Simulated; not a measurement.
# Tuning the hybrid under G0W0: GaN (F-43m)

Aim: G0W0 for GaN (F-43m) as the exact-exchange fraction of the start is raised.

Program: an electronic-structure code. Level of theory: G0W0 on a series of starts, plane waves, PAW. Results are calculated unless marked as measured.

**What was measured.**

- Gap 3.23 eV: absorption onset (direct gap at Gamma) of unexcited film, from imaginary part of dielectric function; spectroscopic ellipsometry (steady-state reference of time-resolved measurement); 300 K; film on 3C-SiC/Si(001) (“Femtosecond pump-probe absorption edge spectroscopy of cubic GaN”, 2022, arxiv:2206.02223).

### Step 1. Starting point

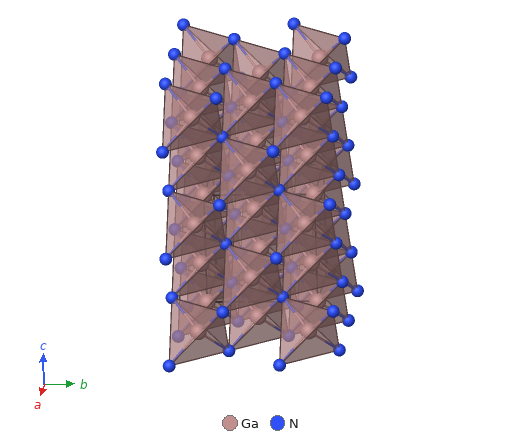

The cell as given, slightly off an axis (gallium pink, nitrogen blue). 2×1×2 cells are drawn. This picture shows the conventional cell, with its axes. Some periodic images of atoms are drawn too.

Coordinates:

```
Ga N
1.0
     0.00000    2.25350    2.25350
     2.25350    0.00000    2.25350
     2.25350    2.25350    0.00000
Ga N
1 1
Direct
  0.00000 0.00000 0.00000
  0.75000 0.75000 0.75000
```

The cell and positions are those that the Materials Project relaxed with its own functionals (PBE, PBE+U or r2SCAN), kept fixed. This is not the form that GaN usually takes at ambient conditions.

### Step 2. Start PBE

Now the one-shot GW correction: screening in the RPA, then the self-energy of the levels asked for. This step takes PAW set soft_1 files.

This step: G0W0 on PBE, plane waves, PAW; PAW set soft_1.

Input file input.yaml:

```yaml
crystal:
  lattice:
    - [0.0, 2.2535006075, 2.2535006075]
    - [2.2535006075, 0.0, 2.2535006075]
    - [2.2535006075, 2.2535006075, 0.0]
  atoms:
    - { symbol: Ga, position: [0.0, 0.0, 0.0] }
    - { symbol: "N", position: [0.75, 0.75, 0.75] }
kpoints:
  mp_grid: { grid: [8, 8, 8] }
hamiltonian:
  xc: pbe
  pseudopotentials: { kind: paw, paw: { folder: soft_1 } }
scf:
  occupations: { method: fixed }
gw:
  n_empty_bands: 95
  ecut_chi: 150.0
  qp_bands: [v2, c2]
  qp_kpoints: band_edges
  screening: { model: contour_deformation }
```

Run with:

```console
$ dft run input.yaml --threads 4 --pin off --max-ram 138240MiB --backend cuda --events-out ev --progress --plain --runs-dir out --devices 1 --max-vram 26GiB
```

Numbers of over 12 decimals in the logs are rounded to 6 here.

The program printed:

```text
GPUs: using 1 of 1 available (devices: 1).
Engine: dft, x86_64-unknown-linux-gnu
Pseudopotentials: kind: paw
Pseudopotential: Ga, paw, valence charge 13, recommended cutoff 420 eV (normal), soft_1/Ga.paw
Pseudopotential: N, paw, valence charge 5, recommended cutoff 420 eV (normal), soft_1/N.paw
Functional definition: PBE
  parameter kappa = 0.804
  parameter beta = 0.066725
  exchange = pbe_x(kappa = kappa, mu = beta*pi^2/3)
  correlation = pbe_c(beta = beta)
device memory: the entry about to start is reckoned to put 0.4 GiB on a device that reports 55.9 GiB free (of which the cap on the GPU budget leaves the run 26.0 GiB)
GPU FFT provider: cuFFT
GPU libraries: cuBLAS 13.8.2, cuFFT 12.4.0, cuSOLVER 12.3.4
Crystal: 2 atoms, lattice volume = 22.888 Å³
Basis set: ecut = 420 eV, 459 PW (Γ)
Bands: 13, of which v1, the nominal top of the filled ones, is band 9 counted from 1 (8 counted from 0)
Symmetry: 24 space group operations
Space group: F-43m (ITA 216), of the structure as read, at distance tolerance 2.8e-5 Å
k-points: 29 of 512 (time reversal used)
Non-local potential: Ga, projectors of the file, l = 0: 2, l = 1: 2, l = 2: 3, l = 3: 1
Non-local potential: N, projectors of the file, l = 0: 2, l = 1: 2, l = 2: 1
PAW form: soft (Blöchl's): semilocal exchange-correlation on the pseudo side does not see the compensation charge
PAW one-centre angular grid: Ga, 590 points (default); XC on 64 Gauss nodes
PAW one-centre angular grid: N, 110 points (default); XC on 64 Gauss nodes
Initial density: superposition of atomic densities (chi_scale 0.1, normalization cell, long waves kept (reshape's long-wave potential 0.00 eV rms))
Initial wavefunctions: pseudopotential atomic-orbital guess
GPU buffer pool allocated for 13824 grid points (all kernels)
GPU transforms: local potential and band sums: pruned to the plane-wave sphere, on 24×24×24
Functional: x = pbe(κ = 0.804, μ = 0.219515), c = pbe(β = 0.066725)
SCF iter   1: F=—  HF=-4168.581794 eV  |F-HF|=—  |Δ(HF+E_count)|=         —  Δρ=1.12e-1  dr2=2.52e0  ethr=3.10e-3  ⟨swp⟩=4.0  Hψ=1730  notcnv=0  defer=41
preconditioner: auto → none  [insulator: Δε(μ)=2.563 eV  Ē_g=19.107 eV  n_scr=8 (ndim 8)  ℏωp=32.9 eV  f_vac=0.000  ε∞_Penn≈4.0]
SCF iter   2: F=—  HF=-4168.031184 eV  |F-HF|=—  |Δ(HF+E_count)|=   5.51e-1  Δρ=6.15e-2  dr2=5.33e-1  ethr=3.10e-3  ⟨swp⟩=2.2  Hψ=965  notcnv=0  defer=7
SCF iter   3: F=—  HF=-4167.907441 eV  |F-HF|=—  |Δ(HF+E_count)|=   1.24e-1  Δρ=2.05e-2  dr2=4.69e-2  ethr=2.96e-3  ⟨swp⟩=2.0  Hψ=683  notcnv=0  defer=56
SCF iter   4: F=—  HF=-4167.905378 eV  |F-HF|=—  |Δ(HF+E_count)|=   2.06e-3  Δρ=7.86e-3  dr2=6.35e-3  ethr=2.61e-4  ⟨swp⟩=2.0  Hψ=667  notcnv=0  defer=56
SCF iter   5: F=—  HF=-4167.902580 eV  |F-HF|=—  |Δ(HF+E_count)|=   2.80e-3  Δρ=7.38e-4  dr2=5.44e-5  ethr=3.53e-5  ⟨swp⟩=2.0  Hψ=678  notcnv=0  defer=56
SCF iter   6: F=—  HF=-4167.902616 eV  |F-HF|=—  |Δ(HF+E_count)|=   3.67e-5  Δρ=2.18e-4  dr2=5.39e-6  ethr=3.02e-7  ⟨swp⟩=2.0  Hψ=911  notcnv=0  defer=56
SCF iter   7: F=-4167.902617 eV  HF=-4167.902617 eV  |F-HF|=3.61e-8  |Δ(HF+E_count)|=   1.03e-6  Δρ=2.70e-5  dr2=7.09e-8  ethr=5.56e-10  ⟨swp⟩=3.8  Hψ=1617  notcnv=0
SCF 1 converged in 7 iterations: F = -4167.902617 eV  dr2 = 7.09e-8
[...]
device memory: the entry about to start is reckoned to put 0.5 GiB on a device that reports 55.9 GiB free (of which the cap on the GPU budget leaves the run 26.0 GiB)
NSCF: frozen V_eff on 29 k-points, pencils in batches of 32, up to order 52
[...]
device memory: the entry about to start is reckoned to put 2.1 GiB on a device that reports 55.9 GiB free (of which the cap on the GPU budget leaves the run 26.0 GiB)
NSCF: frozen V_eff on 29 k-points
G₀W₀ screening: q 1/29
[... further progress lines ...]
SCF converged after 7 iterations
Free energy (F): -4167.902617 eV
Harris-Foulkes:  -4167.902617 eV  (|F-HF|=3.61e-8)
Internal energy: -4167.902617 eV  (E = F + TS)
E sigma→0 (E₀):  -4167.902617 eV
Fermi energy:    9.638843 eV
--- Per-component energies (eV) ---
  E_band       = -5.808964
  E_kinetic    = 240.839204
  E_local      = -1414.425237  (includes V_loc(G=0)·N_el)
  E_nonlocal   = -54.742025
  E_hartree    = 894.719831
  E_xc         = -122.351662
  E_vxc        = -130.981905  (∫ρ·V_xc dr)
  E_paw        = -2124.508588  (= ΣΔE_a)
  E_vpaw       = -435.945041  (= ΣTr[D̂ρ^β])
  E_aug_tail   = 0.000814  (compensation charges beyond the density's cutoff)
  E_ewald      = -1587.434954
  E_smearing   = -0.000000  (= −TS)
  E_closure    = 0.000000  (closes the sum)
  Σ components = -4167.902617   (vs F -4167.902617, Δ=0.00e0)
--- Band table (eV; the first three rows and the last of 29) ---
  k-point 0: bands = [... 5 lower, -3.5294, 9.6388, 9.6388, 9.6388, 11.3572, 19.9567, 19.9567, 19.9567]
  k-point 1: bands = [... 5 lower, -3.5310, 8.1112, 9.4773, 9.4773, 12.5080, 19.2461, 20.1936, 20.1936]
  k-point 2: bands = [... 5 lower, -3.4737, 5.7842, 9.1189, 9.1189, 13.6982, 18.4235, 20.4109, 20.4109]
  k-point 28: bands = [... 5 lower, -1.5531, 3.9466, 5.9490, 6.0042, 15.8595, 18.0264, 19.9071, 20.7508]
--- G₀W₀: contour deformation, 7 samples at zero and on the imaginary axis and 4 off it, 512 q-points, 95 empty bands' worth ---
  eigenvalues of the whole cell's RPA ε∞ on this k-mesh (on a slab, of 1 + 4πα/V) = 5.9507, 5.9507, 5.9507; static W/v taken at q = 0 is 0.168047
  bands read: the sum over 104 bands ends inside a degenerate multiplet in 3 slots, whose members it reads at an even weight; the widest, k=0: bands 103 to 105 (counted from 1) at 2/3 each
  gw.qp_kpoints: band_edges: 12 of 29 stored k-points solved, in 1 pass; an edge of the gap read off the rows below is read off those points alone
    valence top: of the k-points left out ik 10 came nearest to being solved in a further pass, in band 9 (counted from 1, as in the quasiparticle table): it holds the edge there only if its correction is more favourable than any solved in that band by at least 0.569 eV; those differ by 0.264 eV
    conduction bottom: of the k-points left out ik 18 came nearest to being solved in a further pass, in band 10 (counted from 1, as in the quasiparticle table): it holds the edge there only if its correction is more favourable than any solved in that band by at least 2.063 eV; those differ by 0.589 eV
    ik  band        ε_KS         Σx   Σc(E_QP)       V_xc       Z   E_QP_lin       E_QP  E_QP is
     0     8      9.6388   -23.8388     2.9478   -20.2676  0.7691     9.0101     9.0156  root
     0     9      9.6388   -23.8388     2.9478   -20.2676  0.7691     9.0101     9.0156  root
     0    10     11.3572   -11.6138    -3.5990   -15.7131  0.8046    11.8600    11.8575  root
     0    11     19.9567    -7.8851    -5.3559   -13.9064  0.7967    20.6301    20.6222  root
     1     8      9.4773   -23.6719     2.9953   -20.0336  0.7686     8.8283     8.8343  root
     1     9      9.4773   -23.6719     2.9953   -20.0336  0.7686     8.8283     8.8343  root
     1    10     12.5080   -12.2416    -3.6065   -16.3961  0.7956    13.0593    13.0560  root
     1    11     19.2461    -8.0942    -5.3316   -14.1026  0.7945    19.9312    19.9229  root
     2     8      9.1189   -23.3098     3.0919   -19.5376  0.7673     8.4315     8.4386  root
     2     9      9.1189   -23.3098     3.0919   -19.5376  0.7673     8.4315     8.4386  root
     2    10     13.6982   -10.9491    -4.2844   -15.8821  0.7961    14.3525    14.3468  root
     2    11     18.4235    -8.7072    -5.4021   -14.8275  0.7793    19.1508    19.1417  root
     3     8      8.7966   -22.9771     3.1678   -19.1015  0.7660     8.0809     8.0889  root
     3     9      8.7966   -22.9771     3.1678   -19.1015  0.7660     8.0809     8.0889  root
[...]
23    11     16.6535    -8.6616    -4.8522   -14.0306  0.7860    17.1752    17.1702  root
    28     8      5.9490   -21.6844     3.9575   -16.7606  0.7438     4.9553     4.9828  root
    28     9      6.0042   -19.5075     3.5289   -15.0913  0.7472     5.0941     5.1169  root
    28    10     15.8595    -9.8158    -4.4729   -14.7772  0.7902    16.3520    16.3480  root
    28    11     18.0264   -11.5844    -5.8246   -18.5303  0.7595    19.1772    19.1476  root
```

Run time: 18 s. Hardware: 1 × NVIDIA H100 80GB HBM3 (shared by 3 runs) with 4 threads of AMD EPYC 7R13 (Zen 3), shared host; peak memory 1.1 GiB; 33 s of CPU time.

The column dr2 measures how far the density is from self-consistency, as an energy; F and HF (Harris–Foulkes) agree once it is small.

Numbers from this step:

- bands summed: 104
- RPA ε∞ on this mesh (eigenvalues): 5.951, 5.951, 5.951
- plane waves in the screening matrix: 113
- q-points in the mesh: 512
- G0W0 gap on the mesh: 2.842 eV
- k of the valence top: 0, 0, 0
- k of the conduction bottom: 0, 0, 0
- starting gap on the mesh: 1.718 eV
- Z at the valence top: 0.7691
- Z at the conduction bottom: 0.8046
- least direct G0W0 gap on the computed points: 2.842 eV

The gap on the mesh goes from 1.72 eV to 2.84 eV, a correction of +1.12 eV. Between the two edge states, bare exchange in place of the xc potential would open the gap by 7.67 eV, and correlation takes back 6.55 eV.

### Step 3. Start PBE with 10 % screened exact exchange

The share of exact exchange in the start is moved, to follow start and result together. These starts are built on PBE, whatever the semilocal base run was.

This step: G0W0 on PBE, screened, (fraction 0.1, omega 0.2078 1/A), plane waves, PAW; PAW set soft_1.

Changes to input.yaml since step 2:

```diff
@@ -11,3 +11,6 @@
 hamiltonian:
-  xc: pbe
+  xc:
+    exchange: pbe
+    correlation: pbe
+    exx: { coeff: 0.1, omega: 0.2078 }
   pseudopotentials: { kind: paw, paw: { folder: soft_1 } }
```

The program printed:

```text
GPUs: using 1 of 1 available (devices: 1).
[...]
davidson cushion auto → on  (no smearing: the cushion is to keep the highest requested band from converging to the state above it; pin scf.eigensolver.cushion to override)
[...]
GPU FFT provider: cuFFT
GPU libraries: cuBLAS 13.8.2, cuFFT 12.4.0, cuSOLVER 12.3.4
Crystal: 2 atoms, lattice volume = 22.888 Å³
Basis set: ecut = 420 eV, 459 PW (Γ)
Bands: 13, of which v1, the nominal top of the filled ones, is band 9 counted from 1 (8 counted from 0)
Symmetry: 24 space group operations
[...]
k-points: 29 of 512 (time reversal used)
[...]
GPU buffer pool allocated for 13824 grid points (all kernels)
[...]
SCF iter   1: F=—  HF=-4168.564888 eV  |F-HF|=—  |Δ(HF+E_count)|=         —  Δρ=1.12e-1  dr2=2.53e0  ethr=1.00e-1  ⟨swp⟩=4.7  Hψ=1179  notcnv=0
[...]
0     8      9.3135   -23.7344     2.8455   -20.4513  0.7831     8.8740     8.8759  root
     0     9      9.3135   -23.7344     2.8455   -20.4513  0.7831     8.8740     8.8759  root
     0    10     11.5096   -11.3397    -3.6134   -15.4050  0.8174    11.9630    11.9615  root
     0    11     20.2673    -7.7823    -5.1906   -13.5093  0.8107    20.8075    20.8037  root
     1     8      9.1468   -23.5693     2.8865   -20.2288  0.7827     8.6906     8.6927  root
     1     9      9.1468   -23.5693     2.8865   -20.2288  0.7827     8.6906     8.6927  root
     1    10     12.6616   -11.8833    -3.6369   -16.0200  0.8092    13.1633    13.1614  root
     1    11     19.5543    -7.9898    -5.1708   -13.7061  0.8081    20.1036    20.0998  root
[...]
28     8      5.4887   -21.5542     3.7403   -17.0954  0.7606     4.7602     4.7703  root
    28     9      5.5877   -19.5633     3.3541   -15.5411  0.7644     4.9111     4.9196  root
    28    10     16.0452    -9.5692    -4.3704   -14.3486  0.8043    16.4561    16.4542  root
    28    11     18.4566   -11.4421    -5.6246   -17.9887  0.7757    19.3931    19.3786  root
[key lines of the parts left out:]
Free energy (F): -4168.076434 eV
Fermi energy:    9.313537 eV
```

The job ended after 23 s (1 × NVIDIA H100 80GB HBM3 (shared by 3 runs) with 4 threads; peak memory 1.5 GiB).

This step gave:

```yaml
bands_summed: 104
rpa_eps_infinity_on_this_mesh_eigenvalues: 5.242, 5.242, 5.242
plane_waves_in_the_screening_matrix: 113
q_points_in_the_mesh: 512
g0w0_gap_on_the_mesh: 3.086 eV
k_of_the_valence_top: 0, 0, 0
k_of_the_conduction_bottom: 0, 0, 0
starting_gap_on_the_mesh: 2.196 eV
z_at_the_valence_top: 0.7831
z_at_the_conduction_bottom: 0.8174
least_direct_g0w0_gap_on_the_computed_points: 3.086 eV
```

Against the run with 8×8×8 mesh, 95 empty bands, screening to 150 eV, PAW set soft_1 files on PBE, the gap moves by +0.24 eV, while the start moved by +0.48 eV.

### Step 4. Start PBE with 20 % screened exact exchange

This step: G0W0 on PBE, screened, (fraction 0.2, omega 0.2078 1/A), plane waves, PAW; PAW set soft_1.

Changes to input.yaml since step 3:

```diff
@@ -14,3 +14,3 @@
     correlation: pbe
-    exx: { coeff: 0.1, omega: 0.2078 }
+    exx: { coeff: 0.2, omega: 0.2078 }
   pseudopotentials: { kind: paw, paw: { folder: soft_1 } }
```

The program printed:

```text
GPUs: using 1 of 1 available (devices: 1).
[...]
GPU FFT provider: cuFFT
GPU libraries: cuBLAS 13.8.2, cuFFT 12.4.0, cuSOLVER 12.3.4
Crystal: 2 atoms, lattice volume = 22.888 Å³
Basis set: ecut = 420 eV, 459 PW (Γ)
Bands: 13, of which v1, the nominal top of the filled ones, is band 9 counted from 1 (8 counted from 0)
Symmetry: 24 space group operations
[...]
k-points: 29 of 512 (time reversal used)
[...]
1    10     12.8282   -11.5540    -3.6519   -15.6400  0.8208    13.2635    13.2623  root
     1    11     19.8635    -7.8867    -5.0221   -13.3120  0.8198    20.2683    20.2666  root
[...]
28     8      5.0245   -21.4453     3.5513   -17.4524  0.7749     4.5800     4.5829  root
    28     9      5.1676   -19.6177     3.2010   -15.9968  0.7788     4.7452     4.7477  root
    28    10     16.2288    -9.3330    -4.2749   -13.9337  0.8165    16.5556    16.5546  root
    28    11     18.8891   -11.3019    -5.4444   -17.4478  0.7897    19.5971    19.5906  root
[key lines of the parts left out:]
Free energy (F): -4168.279035 eV
Fermi energy:    8.978258 eV
```

It took 21 s on 1 × NVIDIA H100 80GB HBM3 (shared by 3 runs) with 4 threads; peak memory 1.5 GiB; 38 s of CPU time.

This step gave:

```yaml
bands_summed: 104
rpa_eps_infinity_on_this_mesh_eigenvalues: 4.734, 4.734, 4.734
plane_waves_in_the_screening_matrix: 113
g0w0_gap_on_the_mesh: 3.320 eV
k_of_the_valence_top: 0, 0, 0
k_of_the_conduction_bottom: 0, 0, 0
starting_gap_on_the_mesh: 2.698 eV
least_direct_g0w0_gap_on_the_computed_points: 3.320 eV
```

Against the run with 8×8×8 mesh, 95 empty bands, screening to 150 eV, PAW set soft_1 files on PBE with 10 % screened exact exchange, the gap moves by +0.23 eV, while the start moved by +0.50 eV.

### Step 5. Start PBE with 60 % screened exact exchange

This step: G0W0 on PBE, screened, (fraction 0.6, omega 0.2078 1/A), plane waves, PAW; PAW set soft_1.

Changes to input.yaml since step 4:

```diff
@@ -14,3 +14,3 @@
     correlation: pbe
-    exx: { coeff: 0.2, omega: 0.2078 }
+    exx: { coeff: 0.6, omega: 0.2078 }
   pseudopotentials: { kind: paw, paw: { folder: soft_1 } }
```

The program printed:

```text
GPUs: using 1 of 1 available (devices: 1).
[...]
GPU FFT provider: cuFFT
GPU libraries: cuBLAS 13.8.2, cuFFT 12.4.0, cuSOLVER 12.3.4
Crystal: 2 atoms, lattice volume = 22.888 Å³
Basis set: ecut = 420 eV, 459 PW (Γ)
Bands: 13, of which v1, the nominal top of the filled ones, is band 9 counted from 1 (8 counted from 0)
Symmetry: 24 space group operations
[...]
k-points: 29 of 512 (time reversal used)
[...]
1    10     13.5902   -10.4486    -3.6003   -14.1102  0.8560    13.6515    13.6515  root
     1    11     21.1064    -7.4872    -4.5047   -11.7611  0.8564    20.8759    20.8755  root
[...]
28     8      3.1300   -21.1545     2.9455   -19.0492  0.8187     3.9650     3.9701  root
    28     9      3.4518   -19.8239     2.6990   -17.8758  0.8224     4.1988     4.2027  root
    28    10     16.9416    -8.4773    -3.9333   -12.3939  0.8534    16.9249    16.9249  root
    28    11     20.6311   -10.7625    -4.8346   -15.2992  0.8330    20.3338    20.3332  root
[key lines of the parts left out:]
Free energy (F): -4169.355063 eV
Fermi energy:    7.545714 eV
```

It took 20 s on 1 × NVIDIA H100 80GB HBM3 (shared by 3 runs) with 4 threads; peak memory 1.5 GiB; 36 s of CPU time.

This step gave:

| Quantity | Value |
| --- | --- |
| bands summed | 104 |
| RPA ε∞ on this mesh (eigenvalues) | 3.535, 3.535, 3.535 |
| plane waves in the screening matrix | 113 |
| G0W0 gap on the mesh | 4.198 eV |
| k of the valence top | 0, 0, 0 |
| k of the conduction bottom | 0, 0, 0 |
| starting gap on the mesh | 4.894 eV |
| least direct G0W0 gap on the computed points | 4.198 eV |

Against the run with 8×8×8 mesh, 95 empty bands, screening to 150 eV, PAW set soft_1 files on PBE with 20 % screened exact exchange, the gap moves by +0.88 eV, while the start moved by +2.20 eV.

(Continued in part 2 of 2.)

[Paths, hosts, dates, memory and timing lines, banners, echoed tables and standing remarks are left out of the program output.]

[Logs are printed without paths, hosts, clocks, repeated set-up lines and the standing remarks that a program may print on its own settings, such as how far it seeks lower states.]

[Runs of the session that timed out or met a known fault of the program may be left out.]

[Cells called generated may have been cut or substituted from an entry of the Crystallography Open Database or the Materials Project.]

[Hosts, paths, dates, database ids (printed as entryN), source tags and the programs' standing remarks are cut or masked in the printed files.]
